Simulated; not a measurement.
## HgRhSi: single-point calculation

System: HgRhSi (6 atoms in the cell).
Method: DFT PBE, scalar-relativistic, plane waves, PAW, no spin polarisation.

The structure was made by a generator, so it may or may not be a known phase. Figures and captions count atoms from 1; the log counts them from 0 in places.

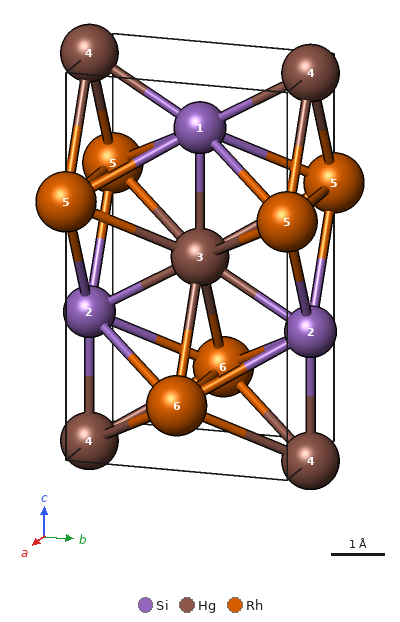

Figure 1. The structure as given in the input (ball-and-stick view of the cell of the calculation, seen slightly off an axis; atoms are numbered from 1 in the order of the input).

### The input
```yaml
crystal:
  lattice:
    - [0.0, 0.0, -2.8662991714]
    - [2.2316741747, -3.8653730565, 0.0]
    - [-6.6950225241, -3.8653730565, 0.0]
  atoms:
    - { symbol: Si, position: [0.5, 0.5, 0.8333333333] }
    - { symbol: Si, position: [0.5, 0.0, 0.3333333333] }
    - { symbol: Hg, position: [0.5, 0.5, 0.5] }
    - { symbol: Hg, position: [0.5, 0.0, 0.0] }
    - { symbol: Rh, position: [0.0, 0.0, 0.6666666667] }
    - { symbol: Rh, position: [0.0, 0.5, 0.1666666667] }
basis:
  ecutwfc: 420
kpoints:
  mp_grid: { grid: [8, 6, 4] }
hamiltonian:
  xc: pbe
scf:
  occupations: { method: gaussian, width: 0.2 }
  lower_state_search: "off"
output:
  forces: true
  stress: true
  eigenvalues: true
```

Run on 1 thread of Arm Neoverse V2, 24 GiB of memory available, shared host.

Launched with:
```bash
dft run input.yaml --threads 1 --pin off --max-ram 2560MiB --backend cpu --events-out ev --progress --plain --runs-dir out
```

### What the program printed
```
Engine: dft, aarch64-unknown-linux-gnu
Pseudopotentials: kind: paw
Pseudopotential: Si, paw, valence charge 4, recommended cutoff 420 eV (normal), Si.paw
Pseudopotential: Hg, paw, valence charge 20, recommended cutoff 420 eV (normal), Hg.paw
Pseudopotential: Rh, paw, valence charge 17, recommended cutoff 420 eV (normal), Rh.paw
Functional definition: PBE
  parameter kappa = 0.804
  parameter beta = 0.06672455060314922
  exchange = pbe_x(kappa = kappa, mu = beta*pi^2/3)
  correlation = pbe_c(beta = beta)
Crystal: 6 atoms, lattice volume = 98.902 Å³
Basis set: ecut = 420 eV, 1931 PW (Γ), exchange–correlation on 40×60×108 points (8 copies of the dense FFT grid, shifted against one another)
Bands: 50, of which v1, the nominal top of the filled ones, is band 41 counted from 1 (40 counted from 0)
Symmetry: 8 space group operations
Space group: P-6m2 (ITA 187), of the structure as read, at distance tolerance 4.6e-5 Å
k-points: 60 of 192 (time reversal used)
Non-local potential: Si, projectors of the file, l = 0: 2, l = 1: 2, l = 2: 2
Non-local potential: Hg, projectors of the file, l = 0: 3, l = 1: 2, l = 2: 2, l = 3: 1
Non-local potential: Rh, projectors of the file, l = 0: 3, l = 1: 2, l = 2: 2, l = 3: 1
PAW form: soft (Blöchl's): semilocal exchange-correlation on the pseudo side does not see the compensation charge
PAW one-centre angular grid: Si, 110 points (default); XC on 64 Gauss nodes
PAW one-centre angular grid: Hg, 590 points (default); XC on 64 Gauss nodes
PAW one-centre angular grid: Rh, 590 points (default); XC on 64 Gauss nodes
Initial density: superposition of atomic densities (neutral atoms: chi_scale 0, normalization atom), corrected by the library's trained network
Initial wavefunctions: pseudopotential atomic-orbital guess
Functional: x = pbe(κ = 0.804, μ = 0.2195149727645171), c = pbe(β = 0.06672455060314922)
SCF iter   1: F=—  HF=-41702.378215 eV  |F-HF|=—  |Δ(HF+E_count)|=         —  Δρ=1.07e-2  dr2=1.08e-1  ethr=1.77e-3  ⟨swp⟩=5.9  Hψ=10555  notcnv=0  defer=3
preconditioner: auto → Kerker (q_TF=auto, 2.644 Å⁻¹)  [metal: Δε(μ)=0.035 eV  Ē_g=8.792 eV  σ=0.200 eV  W_gap=0.10  n_scr=26 (ndim 8)  ℏωp=26.4 eV  f_vac=0.000  D(μ)=2.93/eV (n_scr^D=16)]
SCF iter   2: F=—  HF=-41702.367245 eV  |F-HF|=—  |Δ(HF+E_count)|=   1.10e-2  Δρ=4.58e-3  dr2=2.21e-2  ethr=1.31e-4  ⟨swp⟩=1.0  Hψ=3480  notcnv=0  defer=4
SCF iter   3: F=—  HF=-41702.363933 eV  |F-HF|=—  |Δ(HF+E_count)|=   3.31e-3  Δρ=9.31e-4  dr2=1.02e-3  ethr=2.69e-5  ⟨swp⟩=2.1  Hψ=3246  notcnv=0  defer=4
SCF iter   4: F=—  HF=-41702.363832 eV  |F-HF|=—  |Δ(HF+E_count)|=   1.01e-4  Δρ=1.74e-4  dr2=3.23e-5  ethr=1.24e-6  ⟨swp⟩=2.1  Hψ=3792  notcnv=0  defer=4
SCF iter   5: F=—  HF=-41702.363823 eV  |F-HF|=—  |Δ(HF+E_count)|=   9.06e-6  Δρ=7.30e-5  dr2=3.34e-6  ethr=3.94e-8  ⟨swp⟩=2.3  Hψ=4573  notcnv=0  defer=4
SCF iter   6: F=—  HF=-41702.363822 eV  |F-HF|=—  |Δ(HF+E_count)|=   2.15e-7  Δρ=1.91e-5  dr2=2.05e-7  ethr=4.07e-9  ⟨swp⟩=2.2  Hψ=4039  notcnv=0  defer=4
SCF iter   7: F=-41702.363822 eV  HF=-41702.363822 eV  |F-HF|=1.46e-8  |Δ(HF+E_count)|=   3.74e-8  Δρ=3.64e-6  dr2=2.08e-8  ethr=1.22e-10  ⟨swp⟩=8.6  Hψ=11309  notcnv=0
SCF 1 converged in 7 iterations: F = -41702.363822 eV  dr2 = 2.08e-8
  greatest PAW one-centre occupation: 1.000 electrons in one spin orbital (limit 2), on the Hg atom at site 3 (counted from 0), in its partial waves of l = 0
SCF converged after 7 iterations
Free energy (F): -41702.363822 eV
Harris-Foulkes:  -41702.363822 eV  (|F-HF|=1.46e-8)
Internal energy: -41702.301820 eV  (E = F + TS)
E sigma→0 (E₀):  -41702.332821 eV
Entropy (-TS):   -0.062003 eV (-10.334 meV/atom)
Fermi energy:    16.851275 eV
--- Per-component energies (eV) ---
  E_band       = -981.158990
  E_kinetic    = 2439.517881
  E_local      = -9577.969690  (includes V_loc(G=0)·N_el)
  E_nonlocal   = 906.993031
  E_hartree    = 3928.746593
  E_xc         = -996.934911
  E_vxc        = -1178.031589  (∫ρ·V_xc dr)
  E_paw        = -28087.631493  (= ΣΔE_a)
  E_vpaw       = -1429.164688  (= ΣTr[D̂ρ^β])
  E_aug_tail   = 0.003639  (compensation charges beyond the density's cutoff)
  E_ewald      = -10315.026870
  E_smearing   = -0.062003  (= −TS)
  E_closure    = -0.000000  (closes the sum)
  Σ components = -41702.363822   (vs F -41702.363822, Δ=0.00e0)
--- Forces (eV/Å), atoms counted from 1 ---
  atom   1  Si    -0.01248482    -0.00720811    -0.00000000
  atom   2  Si    -0.01248482    -0.00720811    -0.00000000
  atom   3  Hg     0.01117550     0.00645218     0.00000000
  atom   4  Hg     0.01117550     0.00645218     0.00000000
  atom   5  Rh     0.00130817     0.00075527    -0.00000000
  atom   6  Rh     0.00130817     0.00075527     0.00000000
  max |Σ_I F_I| component: 2.30e-6 eV/Å
--- Stress (GPa, compression-positive) ---
       -0.093228       0.035200       0.000000
        0.035200      -0.133873      -0.000000
        0.000000      -0.000000      -0.065167
  P = ⅓ Tr σ = -0.0974 GPa (-0.974 kbar)
--- Band table (eV; the first three rows and the last of 60) ---
  k-point 0: bands = ["-99.0856", "-99.0856", "-60.9949", "-60.9949", "-47.5528", "-47.5527", "-47.5524", "-47.5523", "-47.4293", "-47.4293", "-28.9188", "-28.9172", "-28.9132", "-28.9130", "-28.8653", "-28.8652", "5.0463", "6.3645", "7.6049", "7.6155", "8.2075", "8.2075", "8.5665", "8.7280", "9.0683", "9.5981", "9.6044", "9.6289", "9.6294", "13.1521", "13.1528", "13.3715", "13.4969", "13.5677", "14.8594", "14.9670", "15.2839", "15.9081", "16.1227", "16.1247", "16.1774", "18.0463", "18.7034", "18.7042", "19.1761", "19.1775", "21.9471", "22.1441", "23.3909", "23.6570"]
  k-point 1: bands = ["-99.0856", "-99.0856", "-60.9949", "-60.9949", "-47.5528", "-47.5527", "-47.5524", "-47.5523", "-47.4293", "-47.4293", "-28.9186", "-28.9175", "-28.9132", "-28.9131", "-28.8653", "-28.8652", "5.2006", "6.1303", "7.6050", "7.6179", "8.1585", "8.2340", "8.2561", "8.5094", "9.6026", "9.6082", "9.6248", "9.6256", "10.0382", "12.4500", "13.1841", "13.4503", "13.5006", "13.5015", "15.0856", "15.3492", "15.8673", "15.9330", "16.0840", "16.1324", "16.1697", "17.2893", "17.4822", "17.8164", "20.1376", "20.5453", "22.1524", "22.2519", "23.1742", "23.2177"]
  k-point 2: bands = ["-99.0856", "-99.0856", "-60.9949", "-60.9949", "-47.5527", "-47.5527", "-47.5523", "-47.5523", "-47.4293", "-47.4293", "-28.9180", "-28.9180", "-28.9131", "-28.9131", "-28.8652", "-28.8652", "5.6216", "5.6216", "7.6158", "7.6158", "8.0928", "8.0928", "8.3786", "8.3786", "9.6137", "9.6137", "9.6172", "9.6172", "11.3042", "11.3042", "13.2838", "13.2838", "13.5115", "13.5115", "15.7958", "15.7958", "16.0017", "16.0017", "16.1511", "16.1511", "16.2624", "16.2624", "17.1005", "17.1005", "20.9527", "20.9527", "22.2204", "22.2204", "22.6566", "22.6566"]
  k-point 59: bands = ["-99.0828", "-99.0828", "-60.9781", "-60.9781", "-47.5458", "-47.5458", "-47.5455", "-47.5455", "-47.5139", "-47.5139", "-29.0713", "-29.0713", "-28.8973", "-28.8973", "-28.8933", "-28.8933", "7.8246", "7.8246", "7.9929", "7.9929", "8.3310", "8.3310", "8.8157", "8.8157", "9.0754", "9.0754", "11.0851", "11.0851", "12.8660", "12.8660", "13.1141", "13.1141", "13.3549", "13.3549", "14.2148", "14.2148", "15.4072", "15.4072", "16.0364", "16.0364", "16.6282", "16.6282", "18.7936", "18.7936", "19.4184", "19.4184", "19.9525", "19.9525", "22.1179", "22.1179"]
```

### Key numbers

```json
{"quantity": "outcome", "value": "converged"}
{"quantity": "space group (tolerance 0.01 Å)", "value": "P-6m2 (187)"}
{"quantity": "electrons treated", "value": "82"}
{"quantity": "free energy", "value": "−41702.3638 eV"}
{"quantity": "Fermi energy", "value": "16.851 eV"}
{"quantity": "gap on the k-point mesh", "value": "none (metallic)"}
{"quantity": "pressure", "value": "−0.10 GPa"}
{"quantity": "largest force (length of the vector)", "value": "0.014 eV/Å"}
{"quantity": "wall time", "value": "20 s"}
{"quantity": "peak memory", "value": "0.46 GiB"}
```

Spin–orbit coupling is left out, which matters for Hg.
